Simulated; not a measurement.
# Charge state 0 of H_C in SiC (F-43m), part 2 of 2

One charge state (0) of a hydrogen on a lattice site in SiC (F-43m), run in a cell of 54 host atoms with 1 C taken out and 1 H put in.

Plane-wave PAW DFT, r2SCAN; relaxation and single points of a defect supercell.

So far: The structure; Relaxation, r2SCAN.

### 2. Relaxation, r2SCAN (continued)

Level of this step: plane-wave PAW DFT, r2SCAN; relaxation of all atoms of a defect supercell; PAW set soft_1.

The steps of the relaxation:

```csv
step,energy less that of the first step (eV),largest force component (eV/Å)
1,0.0000,1.8927
2,-1.2404,1.0821
3,-1.7614,0.5573
4,-1.9704,0.6715
5,-2.1484,1.0570
6,-2.2746,0.8204
7,-2.4314,0.6049
8,-2.5503,0.4660
9,-2.5886,0.5216
10,-2.6568,0.1218
11,-2.6570,0.1316
12,-2.6615,0.0301
13,-2.6617,0.0172
```

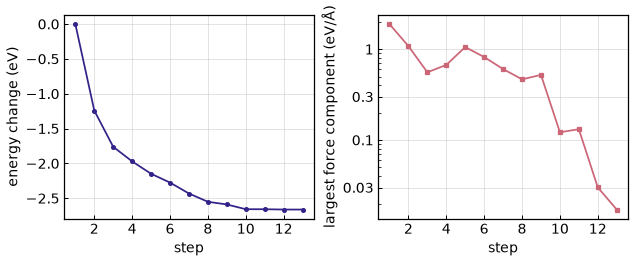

Energy and largest force along the relaxation.

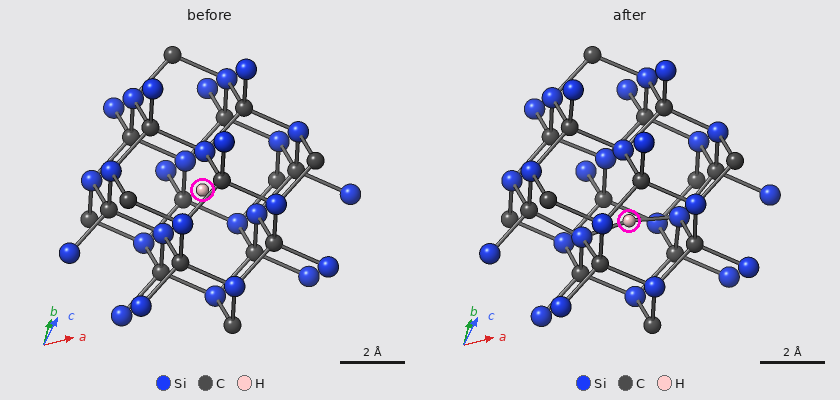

Before and after: the atoms that start within 5 Å of the centre. H28, which moves most, is ringed if it is among them.

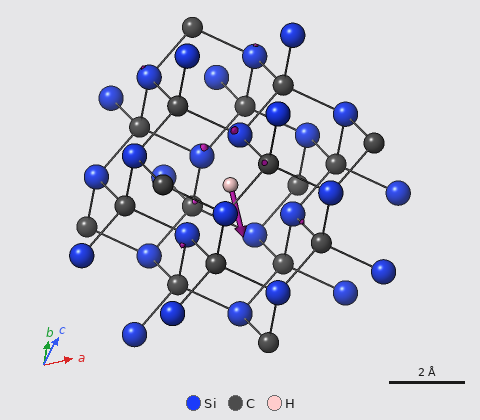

Displacements in the relaxation from the typed sites near the centre, exaggerated, the mean shift taken out; the longest in the cell stands for 0.97 Å.

The atoms that moved most (Å, from the sites as typed, ahead of the random displacement, the mean shift of all atoms taken out):

```csv
atom,dx,dy,dz,length
H28,-0.967,0.000,-0.001,0.967
Si33,0.090,0.106,-0.105,0.174
Si29,0.089,-0.105,0.106,0.174
Si27,-0.083,-0.046,-0.047,0.106
Si45,-0.082,0.046,0.047,0.105
C32,0.027,0.062,-0.062,0.092
C24,0.027,-0.062,0.062,0.092
Si17,0.060,-0.015,-0.015,0.064
```

The largest force component ends at 0.0172 eV/Å, within the tolerance of 0.02 eV/Å. The energy fell by 2.66 eV, counted from the randomly displaced start.

Neighbours of H28 at the end:

| atom | distance (Å) |
| --- | --- |
| Si27 | 1.618 |
| Si45 | 1.619 |
| C22 | 2.526 |
| C40 | 2.527 |
| C26 | 2.527 |
| C44 | 2.529 |
| Si29 | 2.556 |
| Si33 | 2.558 |

### 3. Single point

This run also reports how far each state near the gap is spread, and the spin density at the nuclei.

File q0_M1.point/input.yaml:

```yaml
crystal:
  checkpoint: "../q0_M1.relax.run"
  host: checkpoint
basis:
  ecutwfc: 500
  xc_grid: 2
hamiltonian:
  xc: r2scan
  pseudopotentials: { kind: paw, paw: { folder: soft_1 } }
kpoints:
  mp_grid: { grid: [2, 2, 2], shift: [0.5, 0.5, 0.5] }
magnetization:
  spin_polarized: true
  initial_magnetization: 1
  spin_locking: { lock_magnetization: hard }
scf:
  occupations: { method: fixed }
  max_iter: 100
output:
  forces: true
  eigenvalues: true
  charged_corrections:
    epsilon: 7.06
    static_epsilon: 10.43
    defect_position: [0.416667, 0.416667, 0.416667]
  eigenstates: { localisation: true }
  populations: true
  efg: {}
checkpoint:
  read: "../q0_M1.relax.run"
  write: "../q0_M1.point.run"
  compress: false
  write_wavefunctions: false
  write_every: 100000
```

Run with:

```
> dft run input.yaml --threads 4 --pin off --max-ram 7536MiB --backend cpu --events-out ev --progress --plain --runs-dir out
```

Numbers of over 12 decimals in the logs are rounded to 6 here.

What it wrote:

```text
[...]
crystal.checkpoint: the structure is that of <dir>, a `relax` run, at its step 13: its result, under r2scan at a charge of 0 e; 54 atoms read, 0 with a starting moment; crystal.structure_sha256 for this input is
[...]
Crystal: 54 atoms, lattice volume = 558.142 Å³
Basis set: ecut = 500 eV, 14163 PW (Γ), exchange–correlation on 144×144×144 points (8 copies of the dense FFT grid, shifted against one another)
Bands: 161, of which v1, the nominal top of the filled ones, is band 107 counted from 1 (106 counted from 0)
Symmetry: 1 space group operations
[...]
k-points: 4 of 8 (time reversal used)
[...]
Stability of the state it starts from, as read at its close in the collinear treatment: not read, because the mixer in use, unlike msr1, does not test its closes by its own steps (another_mixer); its run was given moments
Starting moments: Σ|m| = 1 μB on 54 of 54 sites; this step starts from the density that it was given
[...]
SCF iter   1: F=—  HF=-23825.221145 eV  |F-HF|=—  |Δ(HF+E_count)|=         —  Δρ=4.35e-7 (↑4.35e-7 ↓4.27e-7)  dr2=2.70e-9  dr2_τ=2.01e-11  dr2_m=3.41e-12  M=1.000 μB ∫|m|=1.118 μB  β_m=1.20  ethr=4.01e-12  ⟨swp⟩=3.2  Hψ=3020  notcnv=0
[...]
SCF iter   2: F=-23825.221145 eV  HF=-23825.221145 eV  |F-HF|=1.15e-9  |Δ(HF+E_count)|=  9.06e-10  Δρ=3.25e-7 (↑3.25e-7 ↓3.24e-7)  dr2=1.53e-9  dr2_τ=1.11e-11  dr2_m=3.82e-13  M=1.000 μB ∫|m|=1.118 μB  ethr=1.27e-12  ⟨swp⟩=2.0  Hψ=1964  notcnv=0
SCF 1 converged in 2 iterations: F = -23825.221145 eV  dr2 = 1.53e-9
[...]
this state was not tested for a lower state beside it, because the mixer in use, unlike msr1, does not test its closes by its own steps (another_mixer; see scf.mixing.algorithm and scf.lower_state_search)
SCF converged after 2 iterations
Magnetization: 1.0000 μB (107.0000 up, 106.0000 down)
Absolute magnetization: 1.1204 μB (∫|ρ↑−ρ↓|, with the PAW one-centre terms)
[...]
Per-site moments (μB) at R_I (Å): [(0.000135788, 0.777880), (0.000235145, 0.774884), (0.00335601, 0.771824), [... 51 left out ...]
Free energy (F): -23825.221145 eV
[...]
Internal energy: -23825.221145 eV  (E = F + TS)
E sigma→0 (E₀):  -23825.221145 eV
Fermi energy:    11.008397 (↑ 11.008397, ↓ 9.802055) eV
[...]
--- Forces (eV/Å), atoms counted from 1 ---
  atom   1  Si     0.00242943    -0.00086653    -0.00286842
  atom   2  C      0.00005752     0.00126607    -0.00106767
  [... 7 atoms left out ...]
  atom  10  C     -0.00034884    -0.00548886    -0.00388499
  [... 13 atoms left out ...]
  atom  24  C     -0.00445405     0.00141873    -0.00124297
  [... 2 atoms left out ...]
  atom  27  Si    -0.00755427    -0.01271487    -0.01224780
  atom  28  H     -0.01724937     0.00142444     0.00718324
  atom  29  Si     0.01540618     0.00474132     0.00495525
  atom  30  C      0.00506835     0.00826196    -0.00122964
  [... 1 atom left out ...]
  atom  32  C     -0.00126107    -0.00249084     0.00263145
  atom  33  Si     0.00251814     0.00135796     0.00491521
  [... 11 atoms left out ...]
  atom  45  Si    -0.00092458     0.00983999     0.00581529
  atom  46  C     -0.00229450     0.00321772     0.00559965
  [... 8 atoms left out ...]
  max |Σ_I F_I| component: 4.48e-3 eV/Å
--- PAW observables at the nuclei: V_zz in 10²¹ V/m², potentials from the cell's mean, atoms counted from 1 ---
  [... 18 lines on atoms farther from the defect left out ...]
  atom  10  C  V_zz =    +0.463161   η = 0.6355   by run symmetry: allowed
            electrostatic potential = -418.280522 V   contact ρ = 865.661414 e/Å³   contact ρ_s (e/Å³): all electrons +0.284193, valence +0.300443
  [... 26 lines on atoms farther from the defect left out ...]
  atom  24  C  V_zz =    +1.468284   η = 0.1125   by run symmetry: allowed
[...]
atom  27  Si V_zz =    +2.443084   η = 0.2254   by run symmetry: allowed
[...]
atom  28  H  V_zz =    +1.480903   η = 0.0032   by run symmetry: allowed
[...]
atom  29  Si V_zz =    -2.308682   η = 0.3677   by run symmetry: allowed
[...]
atom  30  C  V_zz =    -0.161664   η = 0.4440   by run symmetry: allowed
[...]
atom  32  C  V_zz =    +1.467268   η = 0.1144   by run symmetry: allowed
[...]
atom  33  Si V_zz =    -2.312929   η = 0.3597   by run symmetry: allowed
[...]
atom  45  Si V_zz =    +2.405610   η = 0.2444   by run symmetry: allowed
[...]
atom  46  C  V_zz =    +0.459334   η = 0.6179   by run symmetry: allowed
[...]
--- Band table (eV; the first three rows and the last of 8) ---
[...]
[... further k-points left out ...]
--- Löwdin populations: 54 sites ---
  site symbol       q [e]    m [muB]
     0     Si      2.9478     0.0006
     1      C      4.9703     0.0007
  [... 7 atoms left out ...]
     9      C      4.9555     0.0353
  [... 13 atoms left out ...]
    23      C      4.9213    -0.0005
  [... 2 atoms left out ...]
    26     Si      3.1525     0.3194
    27      H      1.1326    -0.0268
    28     Si      3.2805     0.0389
    29      C      4.9605     0.0169
  [... 1 atom left out ...]
    31      C      4.9212    -0.0006
    32     Si      3.2807     0.0388
  [... 11 atoms left out ...]
    44     Si      3.1541     0.3176
    45      C      4.9556     0.0359
  [... 8 atoms left out ...]
  spilling = 0.010312 (of n_electrons = 213.000000)
```

Elapsed: 39 s, on 4 threads of Intel Xeon Platinum 8259CL at 2.50GHz (Skylake/Cascade Lake), shared host; peak memory 2.8 GiB.

From eigenstates.tsv, first k-point; energies on the run's zero. The participation number counts the atoms that a state is spread over, of 54; bands count from 0.

```csv
spin,band,energy (eV),occupation,participation,largest share on,share
down,100,8.426,1.00,35.0,C54,0.05
down,101,8.510,1.00,37.6,C54,0.05
down,102,8.548,1.00,35.3,C54,0.05
down,103,8.980,1.00,34.2,C18,0.05
down,104,8.993,1.00,34.0,C18,0.05
down,105,9.802,1.00,13.6,Si29,0.14
down,106,11.836,0.00,23.5,Si27,0.12
down,107,12.101,0.00,45.4,Si45,0.05
down,108,12.177,0.00,48.7,Si33,0.03
down,109,12.284,0.00,45.3,Si27,0.05
down,110,12.564,0.00,16.2,Si29,0.15
up,101,8.499,1.00,37.7,C54,0.05
up,102,8.529,1.00,35.2,C54,0.05
up,103,8.963,1.00,33.8,C18,0.05
up,104,8.983,1.00,33.8,C18,0.05
up,105,9.696,1.00,14.7,H28,0.14
up,106,11.008,1.00,12.2,Si27,0.16
up,107,11.989,0.00,46.9,Si29,0.05
up,108,12.121,0.00,45.4,Si33,0.05
up,109,12.197,0.00,49.8,Si27,0.03
up,110,12.367,0.00,16.4,Si29,0.14
up,111,12.763,0.00,44.9,Si33,0.05
```

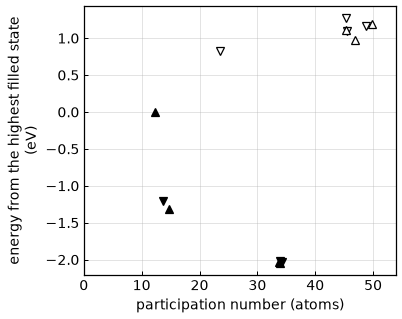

States next to the filling edge at the first k-point: energy against spread. Filled marks are occupied, open marks empty; triangles up and down are the spins.

Under r2SCAN at the first k-point of a 2×2×2 shifted mesh, the highest filled state is spin up, spread over 12 of 54 atoms, and the lowest empty one, 0.83 eV above it, is spin down, spread over 24 of 54 atoms.

Valence electrons by atom (Löwdin), nearest atoms first, with the excess over far atoms of the same element, which can also hold differences between inequivalent host sites (the log counts sites from 0):

```csv
atom,distance from the centre (Å),electrons,excess
H28,0.97,1.133,-
Si29,1.82,3.281,0.334
Si33,1.82,3.281,0.334
Si45,1.99,3.154,0.207
Si27,1.99,3.152,0.206
C32,2.99,4.921,-0.050
C24,2.99,4.921,-0.050
C46,3.08,4.956,-0.016
```

The largest moments in the atoms' spheres: Si27 0.04, Si45 0.04, C46 0.03, C10 0.03, H28 0.01, Si9 0.01 μB.

Contact couplings A = (2/3) μ0 ge μB gN μN ρs / (2S h), for each element's most abundant magnetic isotope:

```csv
atom,isotope,distance from the centre (Å),contact spin density (e/Å³),A (MHz)
Si27,29Si,1.99,2.27,-298.6
Si45,29Si,1.99,2.19,-288.1
H28,1H,0.97,-0.0875,-57.9
Si9,29Si,4.74,0.418,-55.1
C10,13C,3.08,0.284,47.3
C46,13C,3.08,0.275,45.7
Si29,29Si,1.82,0.258,-34.0
Si33,29Si,1.82,0.257,-33.9
Si7,29Si,4.74,0.148,-19.5
Si3,29Si,4.74,0.148,-19.5
```

From the caveats of place-levels on the r2SCAN run of this state at a 2×2×2 shifted mesh, each cut to its opening words:

- charge 0 (1 μB): flagged: stability check not made

### 4. Results

```yaml
charge: 0
total_moment: 1.00 μB, locked in the input
energy_gained_in_the_first_finished_relaxation_of_this_state_as_set_up: 2.66 eV, from the randomly displaced start
largest_displacement_from_the_ideal_sites: 0.97 Å
neighbours_of_h28: Si 1.62, Si 1.62, C 2.53, C 2.53, C 2.53, C 2.53, Si 2.56, Si 2.56 Å
move_of_h28_off_its_site: 0.97 Å
highest_filled_state_at_the_first_k_point: spin up, spread over 12 of 54 atoms
lowest_empty_state_at_the_first_k_point: 0.83 eV above it, spin down, spread over 24 of 54 atoms
largest_contact_hyperfine_coupling: -299 MHz (29Si, Si27)
```

**Reading.** At charge 0 the cell relaxes by 2.66 eV from its start (a figure that depends in part on that start) in its first finished relaxation; after the last one (r2SCAN) atoms stand up to 0.97 Å from the ideal sites; at the first k-point the highest filled state is spread over 12 of 54 atoms and the lowest empty one lies 0.83 eV above it. place-levels (r2SCAN) holds charge 0 at 1 μB, and puts (+1/0) at 1.62 eV and (0/−1) at 1.97 eV (with band filling) above the valence top, with a gap of 1.71 eV. The energy fell by 2.662 eV from the randomly displaced start; against the sites as typed, H28 ends farthest off, by 0.97 Å, once the mean shift is taken out. H28 ends 0.97 Å from where it was put, so the defect's name tells the start alone. Keep in mind: r2SCAN makes the gap too small and tends to spread out bound carriers.

[Logs are printed without paths, hosts, clocks, repeated set-up lines and the standing remarks that a program may print on its own settings, such as how far it seeks lower states.]

[Hosts, paths, dates, database ids (printed as entryN), source tags and the programs' standing remarks are cut or masked in the printed files.]

[A defect's name tells the site on which it was built; relaxed atoms can leave that site.]

[For some hosts the program warned that the k-mesh of the response run may be too coarse for force constants and the static dielectric constant; such warnings are not shown here.]
